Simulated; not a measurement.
## Single-point calculation, with input and output: Zr₃Si

Zr₃Si (P1, 8 atoms in the cell), computed with DFT r2SCAN, scalar-relativistic, plane waves, PAW, no spin polarisation.

The structure derives from a Materials Project entry. It belongs to a series of runs on one base structure; here: cell sheared at random, sigma 0.06, atoms nudged by 0.01 A. Figures and captions count atoms from 1; the log counts them from 0 in places.

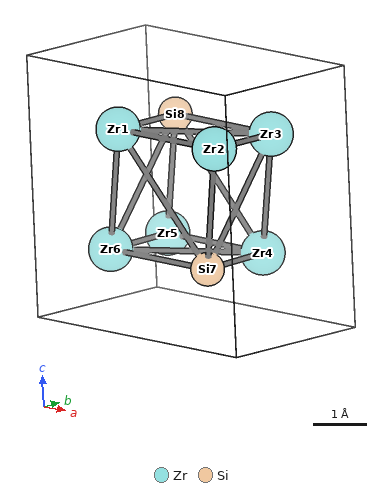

The structure as given in the input (ball-and-stick view of the cell of the calculation, seen slightly off an axis; atoms are numbered from 1 in the order of the input). An atom can appear more than once, as a periodic image. Near neighbours in the periodic cell (some may lie outside the picture): Zr has 4 Si at 2.88 to 3.22 Å and 8 Zr at 2.80 to 3.31 Å; Si has 12 Zr at 2.88 to 3.22 Å.

**Input**
```yaml
crystal:
  lattice:
    - [5.9961750282, 0.1943125536, 0.0167871034]
    - [-2.8298079064, 5.0647620781, -0.3240141957]
    - [0.0136178355, -0.2956426505, 5.141720915]
  atoms:
    - { symbol: Zr, position: [0.3449939898, 0.1697945473, 0.7515039669] }
    - { symbol: Zr, position: [0.8278501238, 0.1733660377, 0.7501406015] }
    - { symbol: Zr, position: [0.8254408625, 0.655002324, 0.7506730947] }
    - { symbol: Zr, position: [0.6529993878, 0.8265044869, 0.250758332] }
    - { symbol: Zr, position: [0.1724353857, 0.8269436132, 0.2523377665] }
    - { symbol: Zr, position: [0.1739179382, 0.3448884892, 0.2466341497] }
    - { symbol: Si, position: [0.6682841363, 0.3349869588, 0.2475555625] }
    - { symbol: Si, position: [0.3340781759, 0.6685135429, 0.7503965262] }
basis:
  ecutwfc: 500
kpoints:
  mp_grid: { grid: [6, 6, 8] }
hamiltonian:
  xc: r2scan
scf:
  occupations: { method: gaussian, width: 0.15 }
output:
  forces: true
  stress: true
  eigenvalues: true
```

Launch command:
```bash
dft run input.yaml --threads 2 --pin off --max-ram 5120MiB --backend cpu --events-out ev --progress --plain --runs-dir out
```

**Log**
```
Engine: dft, aarch64-unknown-linux-gnu
Pseudopotentials: kind: paw
Pseudopotential: Zr, paw, valence charge 12, recommended cutoff 500 eV (meta_gga), Zr.paw
Pseudopotential: Si, paw, valence charge 4, recommended cutoff 500 eV (meta_gga), Si.paw
Functional definition: r2SCAN
  parameter k0 = 0.174
  parameter k1 = 0.065
  parameter a1 = 4.9479
  exchange = r2scan_x(k0 = k0, k1 = k1, a1 = a1)
  correlation = r2scan_c
Crystal: 8 atoms, lattice volume = 158.415 Å³
Basis set: ecut = 500 eV, 4031 PW (Γ), exchange–correlation on 180×180×160 points (64 copies of the dense FFT grid, shifted against one another)
Bands: 48, of which v1, the nominal top of the filled ones, is band 40 counted from 1 (39 counted from 0)
Symmetry: 1 space group operations
Space group: P1 (ITA 1), of the structure as read, at distance tolerance 5.4e-5 Å
k-points: 148 of 288 (time reversal used)
Non-local potential: Zr, projectors of the file, l = 0: 3, l = 1: 2, l = 2: 2, l = 3: 2
Non-local potential: Si, projectors of the file, l = 0: 2, l = 1: 2, l = 2: 2
PAW form: soft (Blöchl's): semilocal exchange-correlation on the pseudo side does not see the compensation charge
PAW frozen core: Zr, regenerated for the run's functional (the file was generated under x = pbe(κ = 0.804, μ = 0.2195149727645171), c = pbe(β = 0.06672455060314922))
PAW frozen core: Si, regenerated for the run's functional (the file was generated under x = pbe(κ = 0.804, μ = 0.2195149727645171), c = pbe(β = 0.06672455060314922))
PAW one-centre angular grid: Zr, 590 points (default); XC on 160 Gauss nodes
PAW one-centre angular grid: Si, 302 points (default); XC on 160 Gauss nodes
Initial density: superposition of atomic densities (neutral atoms: chi_scale 0, normalization atom), corrected by the library's trained network
Initial wavefunctions: pseudopotential atomic-orbital guess
Functional: x = r2scan, c = r2scan; τ floored in thin density (d = 2e-4 eV/Å³)
SCF iter   1: F=—  HF=-26450.453188 eV  |F-HF|=—  |Δ(HF+E_count)|=         —  Δρ=8.22e-3  dr2=8.55e-2  dr2_τ=5.90e-2  ethr=1.77e-3  ⟨swp⟩=6.2  Hψ=29074  notcnv=0
preconditioner: auto → Kerker (q_TF=auto, 2.435 Å⁻¹)  [metal: Δε(μ)=0.001 eV  Ē_g=4.112 eV  σ=0.150 eV  W_gap=0.01  n_scr=34 (ndim 8)  ℏωp=16.7 eV  f_vac=0.000  D(μ)=5.56/eV (n_scr^D=44)]
SCF iter   2: F=—  HF=-26450.733887 eV  |F-HF|=—  |Δ(HF+E_count)|=   2.81e-1  Δρ=5.53e-3  dr2=4.01e-2  dr2_τ=1.10e-3  ethr=1.07e-4  ⟨swp⟩=2.0  Hψ=14884  notcnv=0  defer=84
SCF iter   3: F=—  HF=-26450.742237 eV  |F-HF|=—  |Δ(HF+E_count)|=   8.35e-3  Δρ=8.41e-4  dr2=1.01e-3  dr2_τ=2.61e-4  ethr=5.01e-5  ⟨swp⟩=2.0  Hψ=11983  notcnv=0  defer=84
SCF iter   4: F=—  HF=-26450.742900 eV  |F-HF|=—  |Δ(HF+E_count)|=   6.63e-4  Δρ=3.75e-4  dr2=2.16e-4  dr2_τ=9.83e-6  ethr=1.26e-6  ⟨swp⟩=2.3  Hψ=10961  notcnv=0  defer=84
SCF iter   5: F=—  HF=-26450.743013 eV  |F-HF|=—  |Δ(HF+E_count)|=   1.13e-4  Δρ=1.42e-4  dr2=5.79e-5  dr2_τ=4.47e-6  ethr=2.70e-7  ⟨swp⟩=2.0  Hψ=9388  notcnv=0  defer=84
SCF iter   6: F=—  HF=-26450.742856 eV  |F-HF|=—  |Δ(HF+E_count)|=   1.57e-4  Δρ=4.30e-5  dr2=3.82e-6  dr2_τ=1.96e-7  ethr=7.24e-8  ⟨swp⟩=2.0  Hψ=9050  notcnv=0  defer=98
SCF iter   7: F=—  HF=-26450.742856 eV  |F-HF|=—  |Δ(HF+E_count)|=   7.94e-7  Δρ=1.96e-5  dr2=8.98e-7  dr2_τ=3.46e-8  ethr=4.77e-9  ⟨swp⟩=2.0  Hψ=9193  notcnv=0  defer=98
SCF iter   8: F=—  HF=-26450.742857 eV  |F-HF|=—  |Δ(HF+E_count)|=   1.23e-7  Δρ=7.99e-6  dr2=2.26e-7  dr2_τ=2.07e-8  ethr=1.12e-9  ⟨swp⟩=2.0  Hψ=9085  notcnv=0  defer=98
SCF iter   9: F=-26450.742857 eV  HF=-26450.742857 eV  |F-HF|=1.23e-9  |Δ(HF+E_count)|=   1.92e-9  Δρ=2.23e-6  dr2=9.50e-9  dr2_τ=2.94e-10  ethr=1.25e-10  ⟨swp⟩=8.6  Hψ=24377  notcnv=0
SCF 1 converged in 9 iterations: F = -26450.742857 eV  dr2 = 9.50e-9
  greatest PAW one-centre occupation: 0.989 electrons in one spin orbital (limit 2), on the Zr atom at site 1 (counted from 0), in its partial waves of l = 0
```

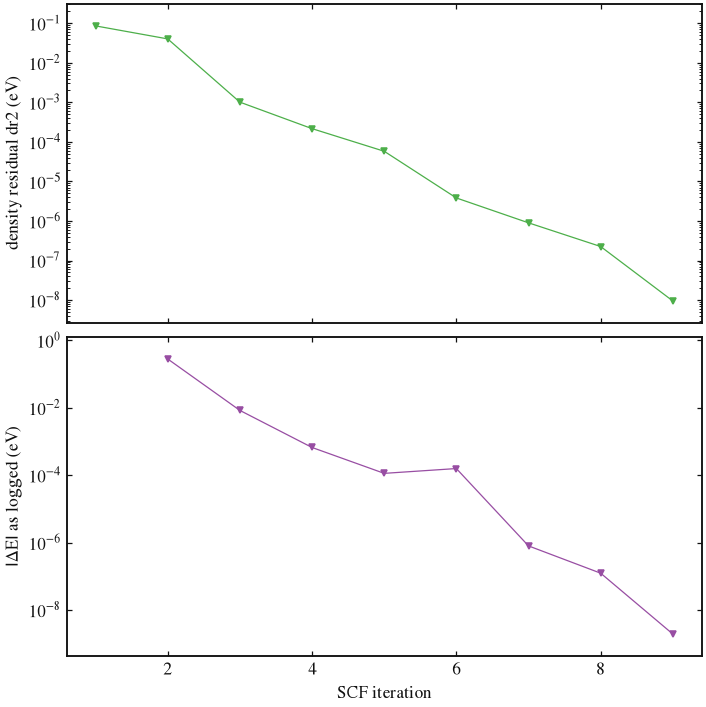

Convergence of the self-consistent field: density residual dr2 and size of the energy change against the SCF iteration. The residual falls at every step.

```
SCF converged after 9 iterations
Free energy (F): -26450.742857 eV
Harris-Foulkes:  -26450.742857 eV  (|F-HF|=1.23e-9)
Internal energy: -26450.681761 eV  (E = F + TS)
E sigma→0 (E₀):  -26450.712309 eV
Entropy (-TS):   -0.061096 eV (-7.637 meV/atom)
Fermi energy:    14.328511 eV
--- Per-component energies (eV) ---
  E_band       = -541.612016
  E_kinetic    = 2087.221821
  E_local      = -3912.874086  (includes V_loc(G=0)·N_el)
  E_nonlocal   = 530.727595
  E_hartree    = 1269.351246
  E_xc         = -1040.059686
  E_vxc        = -1371.174227  (∫ρ·V_xc dr)
  E_paw        = -18866.740140  (= ΣΔE_a)
  E_vpaw       = -493.347854  (= ΣTr[D̂ρ^β])
  E_aug_tail   = 0.000068  (compensation charges beyond the density's cutoff)
  E_vtau       = 79.133620  (kinetic-family band-sum trace: ∫τ·v_τ [+ j·A + Jᵃ·Aᵃ] dr)
  E_ewald      = -6517.167263
  E_core_change = -1.141316  (= ΣΔE_core)
  E_smearing   = -0.061096  (= −TS)
  E_closure    = -0.000000  (closes the sum)
  Σ components = -26450.742857   (vs F -26450.742857, Δ=0.00e0)
--- Forces (eV/Å), atoms counted from 1 ---
  atom   1  Zr    -0.00603988     0.24330797     0.12365281
  atom   2  Zr     0.65207177    -0.22452687     0.08420791
  atom   3  Zr     0.23776822     0.52570109    -0.26199635
  atom   4  Zr    -0.00412357     0.01569347    -0.17565834
  atom   5  Zr    -0.70834788     0.17661367    -0.20665031
  atom   6  Zr    -0.18186659    -0.58661728     0.40972526
  atom   7  Si     0.11867269    -0.04719980     0.01290696
  atom   8  Si    -0.10813656    -0.10296481     0.01379845
  max |Σ_I F_I| component: 1.36e-5 eV/Å
--- Stress (GPa, compression-positive) ---
        2.127184      -3.916854      -0.789103
       -3.916854       3.805393       4.452727
       -0.789103       4.452727      -2.495452
  P = ⅓ Tr σ = 1.1457 GPa (11.457 kbar)
--- Band table (eV; the first three rows and the last of 148) ---
  k-point 0: bands = ["-36.0099", "-35.8587", "-35.8234", "-35.7410", "-35.7359", "-35.6764", "-14.1410", "-13.9388", "-13.8990", "-13.6743", "-13.6299", "-13.5764", "-13.5134", "-13.4805", "-13.3480", "-13.0214", "-13.0076", "-13.0057", "-12.9245", "-12.7910", "-12.7076", "-12.7018", "-12.5383", "-12.5233", "4.8360", "6.0964", "10.3538", "10.9641", "11.3958", "11.5014", "11.5634", "11.6825", "11.7308", "12.1048", "12.2421", "12.2560", "12.7832", "12.9018", "13.5480", "14.1726", "14.4880", "14.5630", "14.8842", "15.4040", "15.8187", "16.4666", "16.5348", "17.0229"]
  k-point 1: bands = ["-36.0044", "-35.8648", "-35.8207", "-35.7490", "-35.7285", "-35.6780", "-14.1369", "-13.9754", "-13.8556", "-13.7129", "-13.6544", "-13.5937", "-13.5120", "-13.4354", "-13.3038", "-13.0265", "-13.0144", "-12.9927", "-12.9328", "-12.8014", "-12.7100", "-12.7021", "-12.5382", "-12.5248", "4.9208", "6.0639", "10.5374", "10.6596", "11.4765", "11.5329", "11.5470", "11.6119", "11.6771", "12.2539", "12.2975", "12.3536", "12.7004", "12.7928", "13.4884", "14.1651", "14.4278", "14.7671", "14.9682", "15.3864", "15.9261", "16.3261", "16.5963", "16.9508"]
  k-point 2: bands = ["-35.9887", "-35.8820", "-35.8132", "-35.7604", "-35.7190", "-35.6825", "-14.1252", "-14.0168", "-13.8268", "-13.7451", "-13.6992", "-13.5908", "-13.5650", "-13.3189", "-13.2179", "-13.0925", "-13.0073", "-12.9678", "-12.9319", "-12.8321", "-12.7162", "-12.7041", "-12.5381", "-12.5282", "5.1473", "5.9827", "10.1979", "10.8234", "11.3345", "11.5090", "11.6480", "11.6865", "11.7826", "12.3239", "12.4214", "12.5715", "12.6291", "12.6879", "13.4075", "14.0936", "14.3705", "14.7643", "15.0838", "15.2094", "15.9726", "16.2125", "16.6935", "16.7826"]
  k-point 147: bands = ["-35.9061", "-35.8639", "-35.8133", "-35.7703", "-35.7509", "-35.7463", "-13.8185", "-13.7666", "-13.6346", "-13.5745", "-13.5053", "-13.4347", "-13.3953", "-13.3811", "-13.3351", "-13.3314", "-13.1047", "-13.1010", "-12.9496", "-12.9440", "-12.8906", "-12.8570", "-12.7958", "-12.7810", "6.2225", "6.3726", "9.6287", "9.7519", "11.1443", "11.2423", "11.3359", "11.6580", "12.0233", "12.0362", "13.4002", "13.4201", "13.6859", "13.7907", "14.3027", "14.3574", "14.5013", "14.5877", "15.1164", "15.2511", "15.6843", "15.7078", "16.2615", "16.2740"]
```

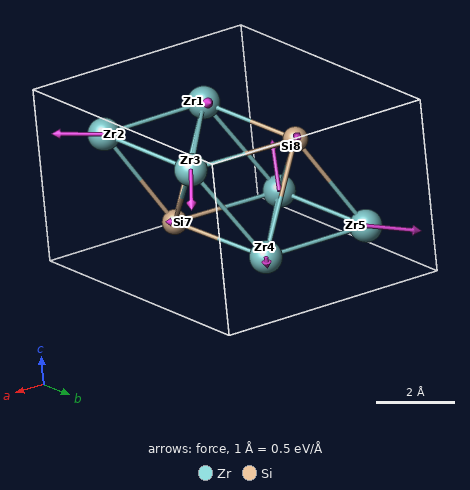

Forces on the atoms as pink arrows (ball-and-stick view of the cell of the calculation, seen at an oblique angle; atoms are numbered from 1 in the order of the input). The largest act on Zr5 (0.76 eV/Å); Zr6 (0.74 eV/Å); Zr2 (0.69 eV/Å); Zr3 (0.63 eV/Å), among others. The geometry is not a stationary point of this energy.

**Summary**

```csv
quantity,value
outcome,converged
space group (tolerance 0.01 Å),P1 (1)
electrons treated,80
free energy,−26450.7429 eV
Fermi energy,14.329 eV
gap on the k-point mesh,none (metallic)
pressure,1.15 GPa
largest force (length of the vector),0.759 eV/Å
hardware,"2 threads of Arm Neoverse V2, 24 GiB of memory available, shared host"
wall time,1.7 min (CPU time 3.4 min)
peak memory,1.3 GiB
```
